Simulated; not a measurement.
**(NaF)3 ring (Na₃F₃): reading failed and doubtful runs**

4 inputs were typed for (NaF)3 ring (Na₃F₃). Each is run as it stands; the log then has to tell whether the result can be used.

Computed with an electronic-structure code, Gaussian basis. Level: the settings change from run to run.

2 further runs of the same task are left out: 2 set aside as unsound or not needed.

### 1 The relaxed structure

The structure was relaxed beforehand with PBE-D4/def2-SVP.

6 atoms, charge 0, spin multiplicity 1.

Atoms are counted from 1 here; the program's logs count them from 0.

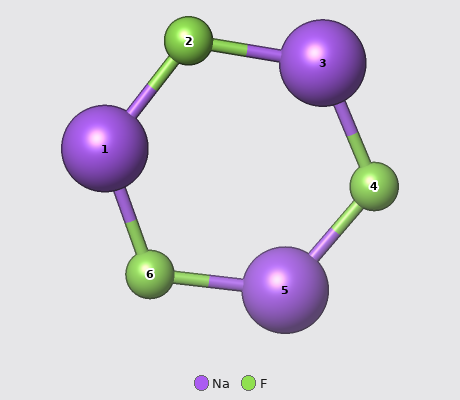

The structure; sodium purple, fluorine green; atoms are numbered from 1 in the order of the file.

### 2 Attempt 1

Contents of in.yaml:

```yaml
crystal:
  periodic: [false, false, false]
  atoms:
    - {symbol: Na, position_ang: [1.636577, 1.144435, 0.197342]}
    - {symbol: F, position_ang: [-0.061683, 1.696042, 1.176954]}
    - {symbol: Na, position_ang: [-1.696270, 0.503143, 0.946604]}
    - {symbol: F, position_ang: [-1.684529, -1.177871, -0.203228]}
    - {symbol: Na, position_ang: [0.059816, -1.647581, -1.143772]}
    - {symbol: F, position_ang: [1.746098, -0.518167, -0.973899]}
basis:
  gaussian: {orbitals: STO-3G, fitting: {mean_field: cc-pVTZ-jkfit}}
hamiltonian: {xc: {name: PBE-QIDH}}
scf: {omitted_lower_state_checks: [starts]}
```

On the command line:

```
$ dft run in.yaml --threads 4 --pin off --events-out ev --progress --plain --max-ram 3916MiB
```

Standard output:

```text
Functional definition: PBE-QIDH
  name "PBE-QIDH"
  cite "Brémond, Sancho-García, Pérez-Jiménez & Adamo, J. Chem. Phys. 141, 031101 (2014) doi:10.1063/1.4890314"
  cite "Perdew, Burke & Ernzerhof, Phys. Rev. Lett. 77, 3865 (1996) doi:10.1103/PhysRevLett.77.3865"
  parameter a = 3^(-1/3)
  parameter c = 1/3
  exchange = (1 - a)*pbe_x + a*exact_x
  correlation = (1 - c)*pbe_c + c*(mp2_os + mp2_ss)
these checks for a lower state are left out or cut short: starts
Error: <dir> the basis set cc-pVTZ-JKFIT has no functions for Na
```

Run time: 0.05 s. Hardware: 4 threads of Arm Neoverse V1, shared host.

Diagnosis: Refused before any calculation. The fitting set named has no entry for an element of this molecule. Cure: leave the fitting key out, or name a set that covers all elements and suits the basis.

### 3 Attempt 2

Contents of in.yaml:

```yaml
crystal:
  periodic: [false, false, false]
  atoms:
    - {symbol: Na, position_ang: [1.571114, 1.098657, 0.189448]}
    - {symbol: F, position_ang: [-0.059215, 1.628200, 1.129875]}
    - {symbol: Na, position_ang: [-1.628419, 0.483018, 0.908740]}
    - {symbol: F, position_ang: [-1.617148, -1.130756, -0.195099]}
    - {symbol: Na, position_ang: [0.057423, -1.581678, -1.098021]}
    - {symbol: F, position_ang: [1.676254, -0.497441, -0.934943]}
basis:
  gaussian: {orbitals: def2-TZVPP, fitting: {mean_field: cc-pVTZ-jkfit}}
hamiltonian: {xc: {name: PBE0}, dispersion: d3bjatm, pseudopotentials: {relativity: none}}
scf: {lower_state_search: off}
```

Same command.

Standard output:

```text
Functional definition: PBE0
  name "PBE0"
  cite "Adamo & Barone, J. Chem. Phys. 110, 6158 (1999) doi:10.1063/1.478522"
  cite "Perdew, Burke & Ernzerhof, Phys. Rev. Lett. 77, 3865 (1996) doi:10.1103/PhysRevLett.77.3865"
  parent pbe
  parameter a = 0.25
  parameter kappa = 0.804
  parameter beta = 0.06672455060314922
  exchange = (1 - a)*pbe_x(kappa = kappa, mu = beta*pi^2/3) + a*exact_x
  correlation = pbe_c(beta = beta)
these checks for a lower state are left out or cut short: stability, starts, cluster_reference, orbital_swaps, neighbouring_geometries, increment
Error: <dir> the basis set cc-pVTZ-JKFIT has no functions for Na
```

Wall time 0.05 s (4 threads of Arm Neoverse V1, shared host).

What is wrong: The program refused the input. The fitting set named has no entry for an element of this molecule. Cure: leave the fitting key out, or name a set that covers all elements and suits the basis. Its coordinates are also moved off the relaxed structure.

### 4 Attempt 3

Contents of in.yaml:

```yaml
crystal:
  periodic: [false, false, false]
  atoms:
    - {symbol: Na, position_ang: [3.092684, 2.162669, 0.372922]}
    - {symbol: F, position_ang: [-0.116563, 3.205056, 2.224121]}
    - {symbol: Na, position_ang: [-3.205486, 0.950804, 1.788823]}
    - {symbol: F, position_ang: [-3.183300, -2.225855, -0.384045]}
    - {symbol: Na, position_ang: [0.113035, -3.113478, -2.161417]}
    - {symbol: F, position_ang: [3.299649, -0.979195, -1.840404]}
basis:
  gaussian: {orbitals: "6-31++G**"}
hamiltonian: {xc: {name: wB97}}
scf: {omitted_lower_state_checks: [starts]}
```

Launched as before.

Standard output:

```text
Functional definition: wB97
  name "wB97"
  cite "Chai & Head-Gordon, J. Chem. Phys. 128, 084106 (2008) doi:10.1063/1.2834918"
  cite "Becke, J. Chem. Phys. 107, 8554 (1997) doi:10.1063/1.475007"
  parameter omega = 0.4/bohr
  parameter cx1 = 1.13116
  parameter cx2 = -2.74915
  parameter cx3 = 12.0900
  parameter cx4 = -5.71642
  parameter css1 = -2.55352
  parameter css2 = 11.8926
  parameter css3 = -26.9452
  parameter css4 = 17.0927
  parameter cos1 = 3.99051
  parameter cos2 = -17.0066
  parameter cos3 = 1.07292
  parameter cos4 = 8.88211
  # The coefficients of nought are those of the uniform gas.
  exchange = spin_sum(e_x_unif_sr(omega)*poly(b97_u_x, 1, cx1, cx2, cx3, cx4)) + exact_x_lr(omega)
  correlation = spin_sum(e_c_pw_same_spin*poly(b97_u_same, 1, css1, css2, css3, css4))
      + integral(e_c_pw_opposite_spin*poly(b97_u_opposite, 1, cos1, cos2, cos3, cos4))
these checks for a lower state are left out or cut short: starts
1137 factors; their error is unknown
546 factors; integrals over basis functions are off by at most 3.9e-5 eV
mean field evaluation 1: about -21383.6727 eV, gradient 8.3e1 eV
mean field evaluation 2: about -21336.3317 eV, gradient 1.9e2 eV
mean field evaluation 4: about -21396.1399 eV, gradient 3.1e0 eV
mean field evaluation 8: about -21396.1623 eV, gradient 5.3e-2 eV
mean field evaluation 16: about -21396.0400 eV, gradient 8.1e-5 eV
mean field -21396.03996680 eV, -786.2899660230 hartree, gradient 8.1e-5 eV, S^2 0.000000; 0 other end points of the search recorded, 0 dependent functions left out
reference -21396.03992824 eV, -786.2899646061 hartree; 30, 30 occupied and 96, 96 virtual orbitals, 1137 factors
Total energy: -21396.03992824 eV, -786.2899646061 hartree
Checks for a lower state left out: starts
```

Run time: 4.1 s. Hardware: 4 threads of Arm Neoverse V1, shared host.

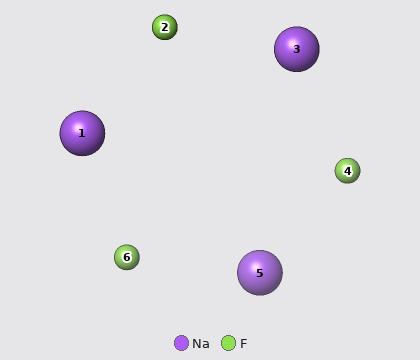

The geometry of this input.

Diagnosis: The run converged, but a converged run isn't a right one. The coordinates are in bohr but typed as ångström. The shortest distance is 3.85 Å (F2–Na3), against 2.04 Å in the relaxed molecule. Its energy is no property of the relaxed molecule. Fix: take the coordinates from the file in ångström.

### 5 Attempt 4

Contents of in.yaml:

```yaml
crystal:
  periodic: [false, false, false]
  atoms:
    - {symbol: Na, position_ang: [1.636577, 1.144435, 0.197342]}
    - {symbol: F, position_ang: [-0.061683, 1.696042, 1.176954]}
    - {symbol: Na, position_ang: [-1.696270, 0.503143, 0.946604]}
    - {symbol: F, position_ang: [-1.684529, -1.177871, -0.203228]}
    - {symbol: Na, position_ang: [0.059816, -1.647581, -1.143772]}
    - {symbol: F, position_ang: [1.746098, -0.518167, -0.973899]}
basis:
  gaussian: {orbitals: ANO-RCC-VTZP, final_grid: {core_spheres: 1, valence_spheres: 1, degree: 1}}
hamiltonian: {xc: {name: wB97M-V}}
output: {forces: true}
```

Same command.

Standard output:

```text
Functional definition: wB97M-V
  name "wB97M-V"
  cite "Mardirossian & Head-Gordon, J. Chem. Phys. 144, 214110 (2016) doi:10.1063/1.4952647"
  cite "Becke, J. Chem. Phys. 107, 8554 (1997) doi:10.1063/1.475007"
  cite "Vydrov & Van Voorhis, J. Chem. Phys. 133, 244103 (2010) doi:10.1063/1.3521275"
  # Of w^i u^j: cxij and so on, Table III.
  parameter omega = 0.3/bohr
  parameter cx = 0.15
  parameter cx01 = 1.007
  parameter cx10 = 0.259
  parameter css00 = 0.443
  parameter css04 = -1.437
  parameter css10 = -4.535
  parameter css20 = -3.390
  parameter css43 = 4.278
  parameter cos00 = 1.000
  parameter cos10 = 1.358
  parameter cos20 = 2.924
  parameter cos21 = -8.812
  parameter cos60 = -1.390
  parameter cos61 = 9.142
  parameter b = 6.0
  parameter c = 0.01
  gx(w, u) = 1 - cx + cx01*u + cx10*w
  gss(w, u) = css00 + css04*u^4 + css10*w + css20*w^2 + css43*w^4*u^3
  gos(w, u) = cos00 + cos10*w + (cos20 + cos21*u)*w^2 + (cos60 + cos61*u)*w^6
  exchange = spin_sum(e_x_unif_sr(omega)*gx(b97_w, b97_u_x)) + cx*exact_x_sr(omega) + exact_x_lr(omega)
  correlation = spin_sum(e_c_pw_mod_same_spin*gss(b97_w, b97_u_same))
      + integral(e_c_pw_mod_opposite_spin*gos(b97_w_opposite, b97_u_opposite)) + vv10(b, c)
1677 factors; their error is unknown
406 factors; integrals over basis functions are off by at most 2.7e-5 eV
mean field evaluation 1: about -21423.2814 eV, gradient 7.7e1 eV
mean field evaluation 2: about -21415.6768 eV, gradient 1.1e2 eV
mean field evaluation 4: about -21432.5807 eV, gradient 7.8e-1 eV
mean field evaluation 8: about -21493.9518 eV, gradient 1.7e1 eV
mean field evaluation 16: about -21494.6021 eV, gradient 1.1e-2 eV
mean field -21494.60210703 eV, -789.9120578689 hartree, gradient 5.6e-5 eV, S^2 0.000000; 0 other end points of the search recorded, 0 dependent functions left out
the calculation of the forces begins
reference -21494.60216611 eV, -789.9120600398 hartree; 30, 30 occupied and 162, 162 virtual orbitals, 1677 factors
Total energy: -21494.60216611 eV, -789.9120600398 hartree
Relativity: scalar
Atom 0 at     1.636577     1.144435     0.197342 Å, force    -1.764699    -1.232985    -0.214321 eV/Å
Atom 1 at    -0.061683     1.696042     1.176954 Å, force   -11.117063    -9.609623    -2.569965 eV/Å
Atom 2 at    -1.696270     0.503143     0.946604 Å, force    11.960538     8.753048     1.685968 eV/Å
Atom 3 at    -1.684529    -1.177871    -0.203228 Å, force     1.582106     1.105095     0.192748 eV/Å
Atom 4 at     0.059816    -1.647581    -1.143772 Å, force    12.359495     8.255758     1.240899 eV/Å
Atom 5 at     1.746098    -0.518167    -0.973899 Å, force   -13.020376    -7.271293    -0.335330 eV/Å
Dipole moment:    -0.045555    -0.031973    -0.005244 e Å
```

It took 28 s on 4 threads of Arm Neoverse V1, shared host; peak memory 0.93 GiB.

**Diagnosis.** It ended without an error, which proves nothing about the input. The integration grid is far too coarse. Its energy carries the error of the grid. Cure: drop final_grid and take the default grid.

### 6 Summary

```csv
attempt,level,ended,cause,time
1,PBE-QIDH/STO-3G,refused,the fitting set named has no entry for an element of this molecule,0.05 s
2,PBE0/def2-TZVPP,refused,the fitting set named has no entry for an element of this molecule,0.05 s
3,wB97/6-31++G**,converged,the coordinates are in bohr but typed as ångström,4.1 s
4,wB97M-V/ANO-RCC-VTZP,converged,the integration grid is far too coarse,28 s
```

**Reading.** 2 refused, 2 converged. A refusal costs next to no computing time. The dangerous case is the input that converges on a wrong geometry, charge, spin, basis or grid: often only a look at the input shows it.
